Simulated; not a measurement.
# Single-point calculation, with input and output: C2HClF

C2HClF, multiplicity 2, computed with UHF-CCSD(T), frozen core/def2-TZVPP.

The geometry comes from this level: PBE0-D4/def2-TZVP.

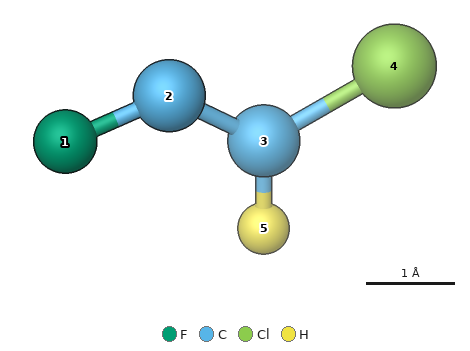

*The structure as given in the input (ball-and-stick view, seen at a tilt; atoms are numbered from 1 in the order of the input).*

Bond lengths as drawn: C–C 1.31 Å, C–Cl 1.71 Å, C–F 1.30 Å and C–H 1.09 Å.

**Input**
```yaml
crystal:
  periodic: [false, false, false]
  atoms:
    - {symbol: F, position_ang: [0.989770, 0.149057, 1.688428]}
    - {symbol: C, position_ang: [0.173123, 0.516165, 0.748491]}
    - {symbol: C, position_ang: [-0.157403, -0.115405, -0.353302]}
    - {symbol: Cl, position_ang: [-1.264691, 0.537304, -1.484495]}
    - {symbol: H, position_ang: [0.259201, -1.087119, -0.599123]}
basis:
  gaussian: {orbitals: def2-TZVPP}
magnetization: {spin_polarized: true, initial_magnetization: 1}
correlation: {method: ccsd_t}
scf: {omitted_lower_state_checks: [cluster_reference]}
```

Run as:
```bash
dft run in.yaml --threads 2 --pin off --events-out ev --progress --plain --max-ram 4352MiB
```

**What the program printed**
```
Functional definition: HF
  name "HF"
  cite "Fock, Z. Phys. 61, 126 (1930) doi:10.1007/BF01340294"
  parent pbe
  exchange = exact_x
  correlation = 0
these checks for a lower state are left out or cut short: cluster_reference
935 factors; integrals over basis functions are off by at most 1.2e-3 eV
mean field evaluation 1: about -17283.7057 eV, gradient 1.6e1 eV
mean field evaluation 2: about -17283.7133 eV, gradient 1.6e1 eV
mean field evaluation 4: about -17285.4262 eV, gradient 3.2e0 eV
mean field evaluation 8: about -17285.5922 eV, gradient 6.4e-1 eV
mean field evaluation 16: about -17285.6561 eV, gradient 7.9e-6 eV
mean field -17285.65612685 eV, -635.2361460234 hartree, gradient 7.9e-6 eV, S^2 0.965483; 0 other end points of the search recorded, 0 dependent functions left out
8 core orbitals not correlated: weight in the atoms' cores, before any rotation towards them, 1.000 or more for the frozen orbitals, at most 0.000 for the correlated occupied ones
reference -17285.65612685 eV, -635.2361460234 hartree; 12, 11 occupied and 129, 130 virtual orbitals, 935 factors
second order -19.07123129 eV of doubles, -0.00000000 eV of singles
cycle   1  -19.37978306 eV  change   -3.1e-1 eV  update   1.1e-1
cycle   2  -19.88708193 eV  change   -5.1e-1 eV  update   4.4e-2
cycle   3  -20.08866984 eV  change   -2.0e-1 eV  update   3.4e-2
cycle   4  -20.11532041 eV  change   -2.7e-2 eV  update   1.9e-2
cycle   5  -20.12646641 eV  change   -1.1e-2 eV  update   9.3e-3
cycle   6  -20.13401736 eV  change   -7.6e-3 eV  update   3.3e-3
cycle   7  -20.13534066 eV  change   -1.3e-3 eV  update   1.6e-3
cycle   8  -20.13568052 eV  change   -3.4e-4 eV  update   6.2e-4
cycle   9  -20.13590209 eV  change   -2.2e-4 eV  update   2.9e-4
cycle  10  -20.13582982 eV  change    7.2e-5 eV  update   1.4e-4
cycle  11  -20.13593674 eV  change   -1.1e-4 eV  update   7.1e-5
cycle  12  -20.13599316 eV  change   -5.6e-5 eV  update   2.6e-5
cycle  13  -20.13600490 eV  change   -1.2e-5 eV  update   1.2e-5
```

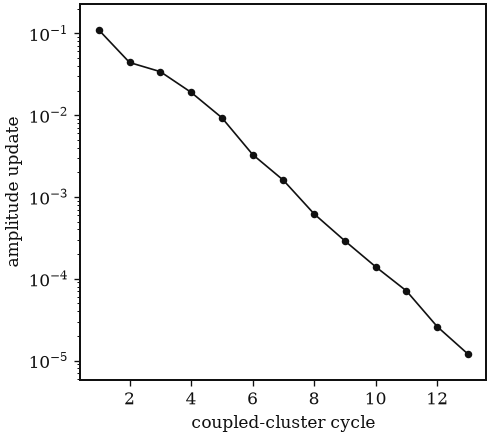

*Convergence of the coupled-cluster equations: amplitude update against the coupled-cluster cycle.*

The residual falls at every step.

```
perturbative correction -0.84980541 eV, -0.0312297727 hartree
Total energy: -17306.64193716 eV, -636.0073603274 hartree
Checks for a lower state left out: cluster_reference
```

**Key numbers**

- outcome: converged
- total energy: −17306.6419 eV
- mean-field energy: −17285.6561 eV
- CCSD correlation: −20.1360 eV
- (T) correction: −0.8498 eV
- T1 diagnostic: 0.032
- ⟨S²⟩: 0.965
- SCF solution under orbital rotations: stable
- hardware: 2 threads of Arm Neoverse V2, 23 GiB of memory available, shared host
- wall time: 33 s (CPU time 64 s)
- peak memory: 1.6 GiB

**Notes**

⟨S²⟩ is 0.97 against 0.75 for a pure state: the solution is spin-contaminated.
